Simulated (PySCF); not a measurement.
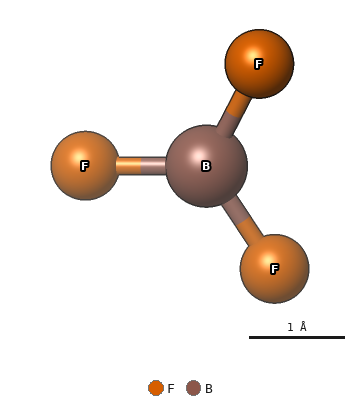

*The input geometry (ball-and-stick view, seen at a tilt).*

Bond lengths as drawn: B–F 1.31 Å.

Run report: BF3 (charge −1), single-point calculation

BF3, charge −1, multiplicity 2, computed with PBE/aug-cc-pVDZ, UKS (PySCF 2.14.0).

The geometry is that of the parent species in another charge or spin state. The geometry comes from this level: PBE0-D4/def2-TZVP.

What the program printed
```
PySCF version 2.14.0

[INPUT] num. atoms = 4
[INPUT] num. electrons = 33
[INPUT] charge = -1
[INPUT] spin (= nelec alpha-beta = 2S) = 1
[INPUT] symmetry False subgroup None
[INPUT] Mole.unit = bohr
[INPUT] Symbol           X                Y                Z      unit          X                Y                Z       unit  Magmom
[INPUT]  1 F      0.543869816181   0.210740061654   1.174280215082 AA    1.027765000000   0.398241000000   2.219068000000 Bohr   0.0
[INPUT]  2 B      0.000020108734   0.000000000000   0.000010054367 AA    0.000038000000   0.000000000000   0.000019000000 Bohr   0.0
[INPUT]  3 F     -0.265170171215  -1.223510100191  -0.389619950970 AA   -0.501099000000  -2.312099000000  -0.736275000000 Bohr   0.0
[INPUT]  4 F     -0.278729808067   1.012770038537  -0.784660264112 AA   -0.526723000000   1.913858000000  -1.482793000000 Bohr   0.0

nuclear repulsion = 111.109135395245
number of shells = 32
number of NR pGTOs = 140
number of NR cGTOs = 92
basis = aug-cc-pvdz
ecp = {}

******** <class 'pyscf.dft.uks.UKS'> ********
method = UKS
initial guess = minao
damping factor = 0
level_shift factor = 0
DIIS = <class 'pyscf.scf.diis.CDIIS'>
diis_start_cycle = 1
diis_space = 8
diis_damp = 0
SCF conv_tol = 1e-10
SCF conv_tol_grad = None
SCF max_cycles = 50
direct_scf = True
direct_scf_tol = 1e-13
number electrons alpha = 17  beta = 16
XC library pyscf.dft.libxc version 7.0.0
    S. Lehtola, C. Steigemann, M. J.T. Oliveira, and M. A.L. Marques.,  SoftwareX 7, 1–5 (2018)
XC functionals = pbe
    J. P. Perdew, K. Burke, and M. Ernzerhof.,  Phys. Rev. Lett. 77, 3865 (1996)
    J. P. Perdew, K. Burke, and M. Ernzerhof.,  Phys. Rev. Lett. 78, 1396 (1997)
    J. P. Perdew, K. Burke, and M. Ernzerhof.,  Phys. Rev. Lett. 77, 3865 (1996)
    J. P. Perdew, K. Burke, and M. Ernzerhof.,  Phys. Rev. Lett. 78, 1396 (1997)
radial grids:
    Treutler-Ahlrichs [JCP 102, 346 (1995); DOI:10.1063/1.469408] (M4) radial grids

becke partition: Becke, JCP 88, 2547 (1988); DOI:10.1063/1.454033
pruning grids: <function nwchem_prune>
grids dens level: 5
symmetrized grids: False
atomic radii adjust function: <function treutler_atomic_radii_adjust>
small_rho_cutoff = 0
Set gradient conv threshold to 1e-05
tot grids = 174792
init E= -324.682273619484
  alpha nocc = 17  HOMO = -0.0386417520204603  LUMO = -0.0302669122045049
  beta  nocc = 16  HOMO = -0.445225493683479  LUMO = -0.0386417520204612

WARN: HOMO -0.0386417520204603 >= LUMO -0.0386417520204612

cycle= 1 E= -324.1461966473  delta_E= 0.536  |g|= 0.502  |ddm|= 2.84
  alpha nocc = 17  HOMO = 0.108739624252983  LUMO = 0.154618426509553
  beta  nocc = 16  HOMO = -0.0481701736812132  LUMO = 0.137822181890588
  HOMO = 0.108739624253  LUMO = 0.137822181891  gap/eV = 0.79138
cycle= 2 E= -323.939356647731  delta_E= 0.207  |g|= 0.977  |ddm|=  6.5
  alpha nocc = 17  HOMO = 0.0971953936479677  LUMO = 0.143796701158089
  beta  nocc = 16  HOMO = -0.174700566811624  LUMO = 0.121936346672378
  HOMO = 0.097195393648  LUMO = 0.121936346672  gap/eV = 0.67324
cycle= 3 E= -324.241523376887  delta_E= -0.302  |g|= 0.0258  |ddm|= 0.865
  alpha nocc = 17  HOMO = 0.0870167642369708  LUMO = 0.133347912386252
  beta  nocc = 16  HOMO = -0.19445651838571  LUMO = 0.108721436685073
  HOMO = 0.087016764237  LUMO = 0.108721436685  gap/eV = 0.59061
cycle= 4 E= -324.241832762563  delta_E= -0.000309  |g|= 0.014  |ddm|= 0.309
  alpha nocc = 17  HOMO = 0.0857770338429473  LUMO = 0.13228963988892
  beta  nocc = 16  HOMO = -0.194692843208498  LUMO = 0.107100266051856
  HOMO = 0.0857770338429  LUMO = 0.107100266052  gap/eV = 0.58023
cycle= 5 E= -324.241936928588  delta_E= -0.000104  |g|= 0.00139  |ddm|= 0.311
  alpha nocc = 17  HOMO = 0.0852076968152087  LUMO = 0.131578457409425
  beta  nocc = 16  HOMO = -0.19539916668819  LUMO = 0.106317819140745
  HOMO = 0.0852076968152  LUMO = 0.106317819141  gap/eV = 0.57444
cycle= 6 E= -324.24193939252  delta_E= -2.46e-06  |g|= 0.000329  |ddm|= 0.141
  alpha nocc = 17  HOMO = 0.085135753443744  LUMO = 0.13144322133773
  beta  nocc = 16  HOMO = -0.195518869310799  LUMO = 0.106197032601423
  HOMO = 0.0851357534437  LUMO = 0.106197032601  gap/eV = 0.57311
cycle= 7 E= -324.241939509011  delta_E= -1.16e-07  |g|= 5.95e-05  |ddm|= 0.029
  alpha nocc = 17  HOMO = 0.085129257007365  LUMO = 0.131420732980321
  beta  nocc = 16  HOMO = -0.195530915588999  LUMO = 0.106179710139047
  HOMO = 0.0851292570074  LUMO = 0.106179710139  gap/eV = 0.57281
cycle= 8 E= -324.241939509972  delta_E= -9.61e-10  |g|= 8.31e-05  |ddm|= 0.00643
  alpha nocc = 17  HOMO = 0.085128295575748  LUMO = 0.131417970538473
  beta  nocc = 16  HOMO = -0.19553269339869  LUMO = 0.106177446118026
  HOMO = 0.0851282955757  LUMO = 0.106177446118  gap/eV = 0.57278
cycle= 9 E= -324.241939513131  delta_E= -3.16e-09  |g|= 9.08e-06  |ddm|= 0.00101
  alpha nocc = 17  HOMO = 0.0851275627575729  LUMO = 0.131417318063405
  beta  nocc = 16  HOMO = -0.195533974628374  LUMO = 0.106176549298474
  HOMO = 0.0851275627576  LUMO = 0.106176549298  gap/eV = 0.57277
cycle= 10 E= -324.241939513124  delta_E= 6.99e-12  |g|= 8.23e-06  |ddm|= 0.000197
  alpha nocc = 17  HOMO = 0.085127746389861  LUMO = 0.131417612049716
  beta  nocc = 16  HOMO = -0.195533471022721  LUMO = 0.106176825681541
  HOMO = 0.0851277463899  LUMO = 0.106176825682  gap/eV = 0.57277
```

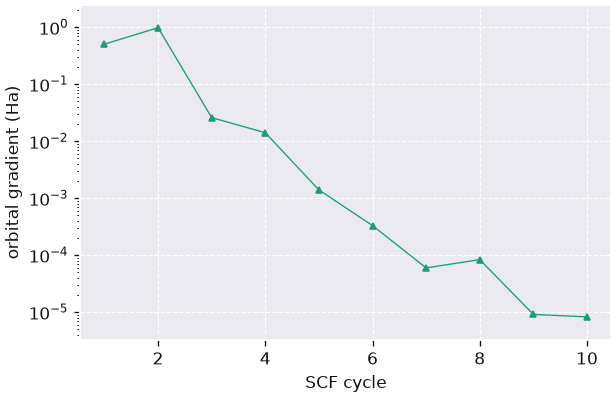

*Convergence of the self-consistent field: orbital gradient against the SCF cycle.*

The residual falls almost steadily, with no more than small rises.

```
Extra cycle  E= -324.24193951303  delta_E= 9.39e-11  |g|= 1.51e-05  |ddm|= 0.000319
converged SCF energy = -324.24193951303  <S^2> = 0.75013579  2S+1 = 2.0001358
E(PBE) = -324.241939513
```

This output came from the following input.

Input (run.py)
```python
from pyscf import gto, dft

mol = gto.Mole()
mol.atom = '''
F      1.027765     0.398241     2.219068
B      0.000038     0.000000     0.000019
F     -0.501099    -2.312099    -0.736275
F     -0.526723     1.913858    -1.482793
'''
mol.unit = 'bohr'
mol.charge = -1
mol.spin = 1
mol.max_memory = 1860
mol.basis = 'aug-cc-pvdz'
mol.verbose = 4
mol.build()

ks = dft.UKS(mol)
ks.xc = 'pbe'
ks.grids.level = 5
ks.conv_tol = 1e-10
ks.kernel()
if not ks.converged:
    ks = ks.newton().run(ks.mo_coeff, ks.mo_occ)

e_tot = ks.e_tot
print('E(%s) = %.9f' % ('PBE', e_tot))
```

Launch command:
```bash
OMP_NUM_THREADS=1 python run.py
```

Key numbers

- outcome: converged
- total energy: −324.241940 hartree
- basis functions: 92
- ⟨S²⟩: 0.750
- hardware: 1 thread of Arm Neoverse V2, 24 GiB of memory available, shared host
- wall time: 18 s
- peak memory: 0.46 GiB

Also noted for this run: dipole of an ion depends on the origin; the logged alpha LUMO, the gap or both are in doubt.
